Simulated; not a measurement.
# AlN: an energy map of one atom

Aim: for AlN, map the energy of atom 1 (Al) over a plane.

Program: an electronic-structure code. Level of theory: DFT r2SCAN, scalar-relativistic, plane waves, PAW. These are calculated values, not measurements.

## 1. The structure to begin with

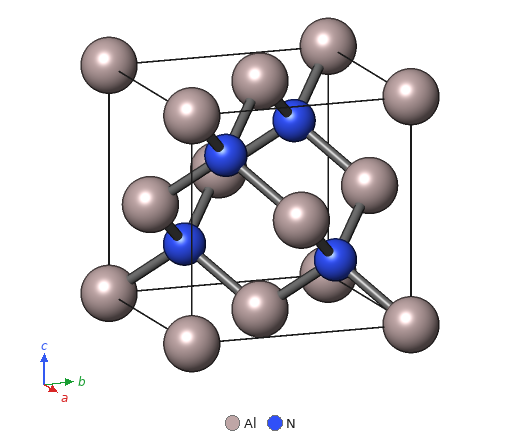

Start, viewed slightly off an axis; aluminium light grey, nitrogen blue. Atoms on the faces are drawn again on the opposite ones. The cell drawn here is the conventional one.

Structure file:

```xyz
2
Lattice="0.0000 2.1840 2.1840 2.1840 0.0000 2.1840 2.1840 2.1840 0.0000" Properties=species:S:1:pos:R:3 pbc="T T T"
Al    0.0000    0.0000    0.0000
N     3.2760    3.2760    3.2760
```

It goes back to an entry of the Materials Project, which need not be the stable form.

The cell is taken as given, not relaxed at this level.

## 2. Zero of energy

Reference values: F = -928.4372 eV; pressure 0.26 GPa; largest force 0.000 eV/Å; gap on the mesh 3.94 eV. It was computed beforehand with the settings of the runs below.

## 3. Next: an energy map of one atom

Atom 1 (Al) is moved by p along (0.707, 0.707, 0.000) and q along (0.000, 0.000, 1.000) (Å), all else fixed; its images in the other cells move with it. Points alike by symmetry are run once.

## 4. Point p = -0.450, q = -0.450

input.yaml reads:

```yaml
crystal:
  lattice:
    - [0.0, 2.1839935596, 2.1839935596]
    - [2.1839935596, 0.0, 2.1839935596]
    - [2.1839935596, 2.1839935596, 0.0]
  atoms:
    - { symbol: Al, position: [-0.1030222818, -0.1030222818, -0.0426732264] }
    - { symbol: "N", position: [0.75, 0.75, 0.75] }
basis:
  ecutwfc: 500
kpoints:
  mp_grid: { grid: [10, 10, 10] }
hamiltonian:
  xc: r2scan
scf:
  occupations: { method: gaussian, width: 0.05 }
output:
  forces: true
  stress: true
  eigenvalues: true
```

Run with:

```console
$ dft run input.yaml --threads 1 --pin off --max-ram 2560MiB --backend cpu --events-out ev --progress --plain --runs-dir out
```

What it wrote, shortened:

```text
Warning: RAYON_NUM_THREADS=1 ignored (pool sized by the plan → 1); use --threads N
[...]
Pseudopotentials: kind: paw
Pseudopotential: Al, paw, valence charge 3, recommended cutoff 500 eV (meta_gga), Al.paw
Pseudopotential: N, paw, valence charge 5, recommended cutoff 500 eV (meta_gga), N.paw
Functional definition: r2SCAN
[...]
Crystal: 2 atoms, lattice volume = 20.835 Å³
Basis set: ecut = 500 eV, 531 PW (Γ), exchange–correlation on 96×96×96 points (64 copies of the dense FFT grid, shifted against one another)
Bands: 8, of which v1, the nominal top of the filled ones, is band 4 counted from 1 (3 counted from 0)
Symmetry: 2 space group operations
Space group: Cm (ITA 8), of the structure as read, at distance tolerance 2.8e-5 Å
k-points: 282 of 1000 (time reversal used)
[...]
SCF iter   1: F=—  HF=-919.467641 eV  |F-HF|=—  |Δ(HF+E_count)|=         —  Δρ=1.82e-2  dr2=6.21e-2  dr2_τ=4.45e-1  ethr=1.77e-3  ⟨swp⟩=6.1  Hψ=19203  notcnv=0
[...]
SCF iter   7: F=-919.518134 eV  HF=-919.518134 eV  |F-HF|=2.02e-9  |Δ(HF+E_count)|=   2.60e-7  Δρ=1.37e-5  dr2=2.57e-8  dr2_τ=1.89e-9  ethr=1.25e-9  ⟨swp⟩=6.0  Hψ=11859  notcnv=0
[...]
SCF converged after 7 iterations
Free energy (F): -919.518134 eV
[...]
E sigma→0 (E₀):  -919.518134 eV
Fermi energy:    8.618568 eV
[...]
--- Forces (eV/Å), atoms counted from 1 ---
  atom   1  Al    29.11020587    29.11020587    24.57375650
  atom   2  N    -29.11022335   -29.11022335   -24.57377609
[...]
--- Stress (GPa, compression-positive) ---
      145.854725     152.262695     128.699105
      152.262695     145.854725     128.699105
      128.699970     128.699970      92.338851
  P = ⅓ Tr σ = 128.0161 GPa (1280.161 kbar)
--- Band table (eV; the first three rows and the last of 282) ---
  k-point 0: bands = ["-9.0411", "5.6089", "6.4739", "6.7125", "11.0023", "20.0937", "20.1426", "21.1446"]
[...]
```

It took 24 s on 1 thread of Intel Xeon at 2.50GHz (Skylake/Cascade Lake), shared host; peak memory 0.45 GiB.

## 5. Point p = -0.450, q = 0.000

input.yaml: that of step 4 with these lines changed.

```diff
@@ -6,3 +6,3 @@
   atoms:
-    - { symbol: Al, position: [-0.1030222818, -0.1030222818, -0.0426732264] }
+    - { symbol: Al, position: [0.0, 0.0, -0.1456955082] }
     - { symbol: "N", position: [0.75, 0.75, 0.75] }
```

Run with:

```console
$ dft run input.yaml --threads 1 --pin off --max-ram 2560MiB --backend cpu --events-out ev --progress --plain --runs-dir out
```

What it wrote, shortened:

```text
Warning: RAYON_NUM_THREADS=1 ignored (pool sized by the plan → 1); use --threads N
[...]
[... 4 set-up lines as earlier in the session ...]
[...]
Crystal: 2 atoms, lattice volume = 20.835 Å³
Basis set: ecut = 500 eV, 531 PW (Γ), exchange–correlation on 96×96×96 points (64 copies of the dense FFT grid, shifted against one another)
Bands: 8, of which v1, the nominal top of the filled ones, is band 4 counted from 1 (3 counted from 0)
[... 2 set-up lines as earlier in the session ...]
k-points: 282 of 1000 (time reversal used)
[...]
SCF iter   1: F=—  HF=-926.613598 eV  |F-HF|=—  |Δ(HF+E_count)|=         —  Δρ=7.83e-3  dr2=1.42e-2  dr2_τ=2.07e-1  ethr=1.77e-3  ⟨swp⟩=5.5  Hψ=17549  notcnv=0
[...]
SCF iter   6: F=-926.673888 eV  HF=-926.673888 eV  |F-HF|=2.17e-9  |Δ(HF+E_count)|=   1.22e-7  Δρ=9.86e-6  dr2=2.07e-8  dr2_τ=4.52e-10  ethr=1.25e-9  ⟨swp⟩=5.0  Hψ=11349  notcnv=0
[...]
SCF converged after 6 iterations
Free energy (F): -926.673888 eV
[...]
E sigma→0 (E₀):  -926.673888 eV
Fermi energy:    9.048111 eV
[...]
--- Forces (eV/Å), atoms counted from 1 ---
  atom   1  Al     6.27724698     6.27724698     7.22329877
  atom   2  N     -6.27727463    -6.27727463    -7.22332691
[...]
--- Stress (GPa, compression-positive) ---
       17.480720      26.484886      34.585532
       26.484886      17.480720      34.585532
       34.585030      34.585030      50.366145
  P = ⅓ Tr σ = 28.4425 GPa (284.425 kbar)
--- Band table (eV; the first three rows and the last of 282) ---
  k-point 0: bands = ["-9.0926", "5.5855", "6.6306", "7.5857", "11.1498", "20.1019", "20.2846", "20.5977"]
[...]
```

Wall time 21 s (1 thread of Intel Xeon at 2.50GHz (Skylake/Cascade Lake), shared host); peak memory 0.45 GiB.

## 6. Point p = -0.450, q = 0.450

input.yaml: that of step 5 with these lines changed.

```diff
@@ -6,3 +6,3 @@
   atoms:
-    - { symbol: Al, position: [0.0, 0.0, -0.1456955082] }
+    - { symbol: Al, position: [0.1030222818, 0.1030222818, -0.24871779] }
     - { symbol: "N", position: [0.75, 0.75, 0.75] }
```

Run with:

```console
$ dft run input.yaml --threads 1 --pin off --max-ram 2560MiB --backend cpu --events-out ev --progress --plain --runs-dir out
```

What it wrote, shortened:

```text
[...]
SCF converged after 6 iterations
Free energy (F): -927.287540 eV
[...]
E sigma→0 (E₀):  -927.287540 eV
Fermi energy:    9.407696 eV
[...]
--- Forces (eV/Å), atoms counted from 1 ---
  atom   1  Al    -0.29077263    -0.29077263    -2.71673415
  atom   2  N      0.29078968     0.29078968     2.71674324
[...]
--- Stress (GPa, compression-positive) ---
       23.111272     -14.205610      -0.123941
      -14.205610      23.111272      -0.123941
       -0.123806      -0.123806       2.114267
  P = ⅓ Tr σ = 16.1123 GPa (161.123 kbar)
--- Band table (eV; the first three rows and the last of 282) ---
  k-point 0: bands = ["-9.0235", "5.8384", "6.3416", "8.1993", "10.8657", "20.1205", "20.1417", "21.2170"]
[...]
```

Wall time 20 s (1 thread of Intel Xeon at 2.50GHz (Skylake/Cascade Lake), shared host); peak memory 0.45 GiB.

## 7. Point p = 0.000, q = -0.450

input.yaml: that of step 6 with these lines changed.

```diff
@@ -6,3 +6,3 @@
   atoms:
-    - { symbol: Al, position: [0.1030222818, 0.1030222818, -0.24871779] }
+    - { symbol: Al, position: [-0.1030222818, -0.1030222818, 0.1030222818] }
     - { symbol: "N", position: [0.75, 0.75, 0.75] }
```

Run with:

```console
$ dft run input.yaml --threads 1 --pin off --max-ram 2560MiB --backend cpu --events-out ev --progress --plain --runs-dir out
```

What it wrote, shortened:

```text
Warning: RAYON_NUM_THREADS=1 ignored (pool sized by the plan → 1); use --threads N
[...]
[... 4 set-up lines as earlier in the session ...]
[...]
Crystal: 2 atoms, lattice volume = 20.835 Å³
Basis set: ecut = 500 eV, 531 PW (Γ), exchange–correlation on 96×96×96 points (64 copies of the dense FFT grid, shifted against one another)
Bands: 8, of which v1, the nominal top of the filled ones, is band 4 counted from 1 (3 counted from 0)
Symmetry: 4 space group operations
Space group: Imm2 (ITA 44), of the structure as read, at distance tolerance 2.8e-5 Å
k-points: 171 of 1000 (time reversal used)
[...]
SCF iter   1: F=—  HF=-927.012253 eV  |F-HF|=—  |Δ(HF+E_count)|=         —  Δρ=7.89e-3  dr2=1.45e-2  dr2_τ=1.95e-1  ethr=1.77e-3  ⟨swp⟩=5.5  Hψ=10670  notcnv=0
[...]
SCF iter   6: F=-927.073364 eV  HF=-927.073364 eV  |F-HF|=4.39e-9  |Δ(HF+E_count)|=   1.46e-7  Δρ=5.68e-6  dr2=4.68e-9  dr2_τ=1.59e-10  ethr=1.25e-9  ⟨swp⟩=5.0  Hψ=6874  notcnv=0
[...]
SCF converged after 6 iterations
Free energy (F): -927.073364 eV
[...]
E sigma→0 (E₀):  -927.073364 eV
Fermi energy:    9.035355 eV
[...]
--- Forces (eV/Å), atoms counted from 1 ---
  atom   1  Al    -0.00000000     0.00000000     5.38135785
  atom   2  N      0.00000000    -0.00000000    -5.38139373
[...]
--- Stress (GPa, compression-positive) ---
       36.390011      37.785325       0.000000
       37.785325      36.390011       0.000000
        0.000000       0.000000      -2.573460
  P = ⅓ Tr σ = 23.4022 GPa (234.022 kbar)
--- Band table (eV; the first three rows and the last of 171) ---
  k-point 0: bands = ["-9.1025", "5.4616", "6.8797", "7.5759", "11.0912", "20.1191", "20.1845", "20.5854"]
[...]
```

Wall time 13 s (1 thread of Intel Xeon at 2.50GHz (Skylake/Cascade Lake), shared host); peak memory 0.41 GiB.

## 8. Point p = -0.450, q = -0.225

input.yaml: that of step 7 with these lines changed.

```diff
@@ -6,3 +6,3 @@
   atoms:
-    - { symbol: Al, position: [-0.1030222818, -0.1030222818, 0.1030222818] }
+    - { symbol: Al, position: [-0.0515111409, -0.0515111409, -0.0941843673] }
     - { symbol: "N", position: [0.75, 0.75, 0.75] }
@@ -20 +20,5 @@
   eigenvalues: true
+  write_density: true
+  write_potential: true
+  elf: true
+  volumetric_format: npy
```

Run with:

```console
$ dft run input.yaml --threads 1 --pin off --max-ram 2560MiB --backend cpu --events-out ev --progress --plain --runs-dir out
```

What it wrote, shortened:

```text
[...]
SCF converged after 6 iterations
Free energy (F): -924.109850 eV
[...]
E sigma→0 (E₀):  -924.109850 eV
Fermi energy:    8.778869 eV
[...]
--- Forces (eV/Å), atoms counted from 1 ---
  atom   1  Al    14.53250103    14.53250103    15.86507823
  atom   2  N    -14.53254374   -14.53254374   -15.86512088
[...]
--- Stress (GPa, compression-positive) ---
       59.019987      70.820337      77.766031
       70.820337      59.019987      77.766031
       77.765720      77.765720      80.404344
  P = ⅓ Tr σ = 66.1481 GPa (661.481 kbar)
--- Band table (eV; the first three rows and the last of 282) ---
  k-point 0: bands = ["-9.1108", "5.4309", "6.7877", "7.0232", "11.1472", "20.0791", "20.1076", "20.8735"]
[...]
```

It took 28 s on 1 thread of Intel Xeon at 2.50GHz (Skylake/Cascade Lake), shared host; peak memory 0.45 GiB.

Axes a, b and c in the maps are those of this run's conventional cell (a, b, c = 5.350, 3.089, 3.089 Å).

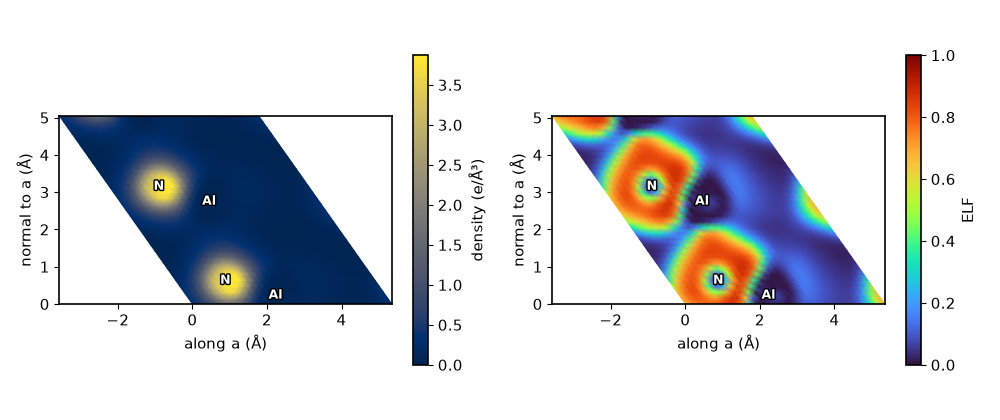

Density (left) and ELF (right) in a lattice plane of the grid's cell (edges 5.35 and 3.09 Å, at 0.500 of the third edge), which holds Al and N. Only atoms in the plane are labelled. Both are smooth fields of the valence electrons: close to the nuclei they are not physical.

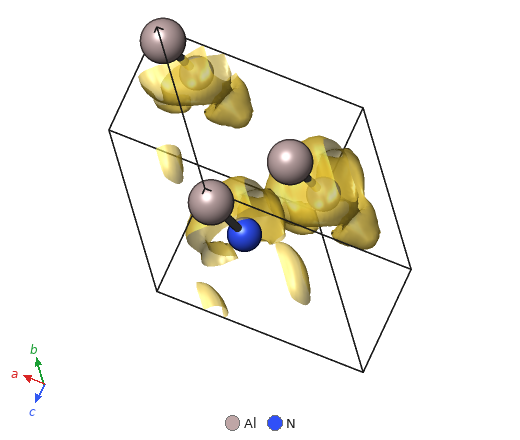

Surface of ELF = 0.82, drawn in one cell.

The highest ELF values outside the cores: 0.88 between the atoms, 0.8 Å from N; 0.88 beside N, off the lines to its neighbours, 0.7 Å from N; 0.86 on the N–Al line, 0.8 Å from N.

## 9. Point p = -0.450, q = 0.225

input.yaml: that of step 8 with these lines changed.

```diff
@@ -6,3 +6,3 @@
   atoms:
-    - { symbol: Al, position: [-0.0515111409, -0.0515111409, -0.0941843673] }
+    - { symbol: Al, position: [0.0515111409, 0.0515111409, -0.1972066491] }
     - { symbol: "N", position: [0.75, 0.75, 0.75] }
```

Run with:

```console
$ dft run input.yaml --threads 1 --pin off --max-ram 2560MiB --backend cpu --events-out ev --progress --plain --runs-dir out
```

What it wrote, shortened:

```text
Warning: RAYON_NUM_THREADS=1 ignored (pool sized by the plan → 1); use --threads N
[...]
[... 4 set-up lines as earlier in the session ...]
[...]
Crystal: 2 atoms, lattice volume = 20.835 Å³
Basis set: ecut = 500 eV, 531 PW (Γ), exchange–correlation on 96×96×96 points (64 copies of the dense FFT grid, shifted against one another)
Bands: 8, of which v1, the nominal top of the filled ones, is band 4 counted from 1 (3 counted from 0)
[... 2 set-up lines as earlier in the session ...]
k-points: 282 of 1000 (time reversal used)
[...]
SCF iter   1: F=—  HF=-927.477456 eV  |F-HF|=—  |Δ(HF+E_count)|=         —  Δρ=7.61e-3  dr2=1.36e-2  dr2_τ=1.77e-1  ethr=1.77e-3  ⟨swp⟩=5.2  Hψ=17426  notcnv=0
[...]
SCF iter   6: F=-927.539897 eV  HF=-927.539897 eV  |F-HF|=8.46e-10  |Δ(HF+E_count)|=   1.32e-7  Δρ=8.65e-6  dr2=1.53e-8  dr2_τ=3.30e-10  ethr=1.25e-9  ⟨swp⟩=8.9  Hψ=15330  notcnv=0
[...]
SCF converged after 6 iterations
Free energy (F): -927.539897 eV
[...]
E sigma→0 (E₀):  -927.539897 eV
Fermi energy:    9.294704 eV
[...]
--- Forces (eV/Å), atoms counted from 1 ---
  atom   1  Al     2.02145364     2.02145364     0.91667436
  atom   2  N     -2.02146236    -2.02146236    -0.91668953
[...]
--- Stress (GPa, compression-positive) ---
        9.546422       2.971203       9.874642
        2.971203       9.546422       9.874642
        9.874151       9.874151      22.446568
  P = ⅓ Tr σ = 13.8465 GPa (138.465 kbar)
--- Band table (eV; the first three rows and the last of 282) ---
  k-point 0: bands = ["-9.0492", "5.9205", "6.2676", "7.9978", "11.0518", "20.1491", "20.1979", "20.8094"]
[...]
```

Wall time 29 s (1 thread of Intel Xeon at 2.50GHz (Skylake/Cascade Lake), shared host); peak memory 0.46 GiB.

Axes a, b and c in the maps are those of this run's conventional cell (a, b, c = 5.350, 3.089, 3.089 Å).

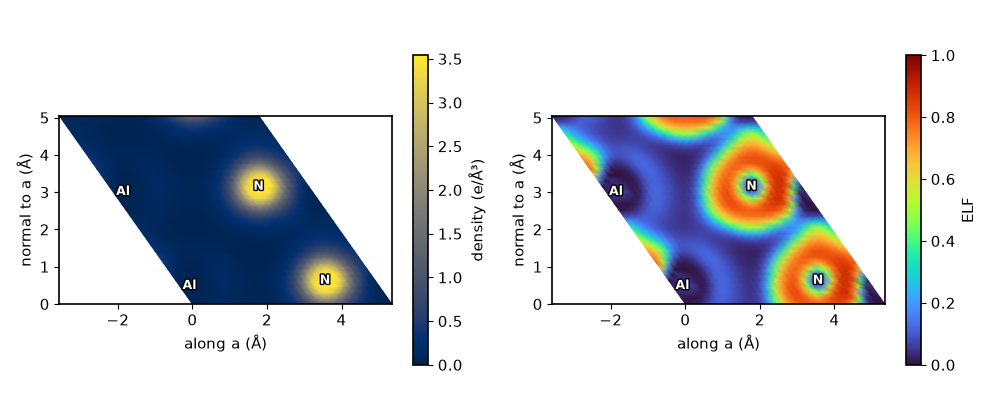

Density (left) and ELF (right) in a lattice plane of the grid's cell (edges 5.35 and 3.09 Å, at 0.000 of the third edge), which holds Al and N. Only atoms in the plane are labelled. Both are smooth fields of the valence electrons: close to the nuclei they are not physical.

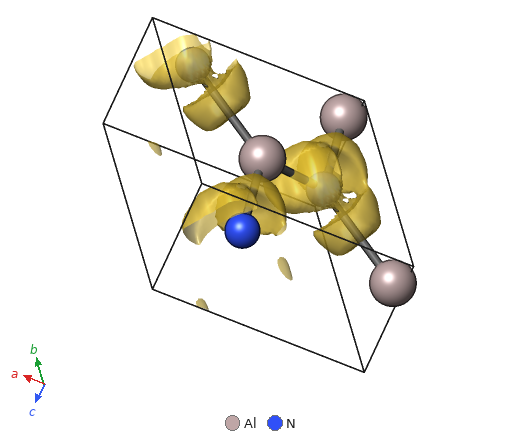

Surface of ELF = 0.82, drawn in one cell.

Maxima of ELF outside the ion cores: 0.88 on the N–Al line, 0.9 Å from N.

(Continued in part 2 of 2.)
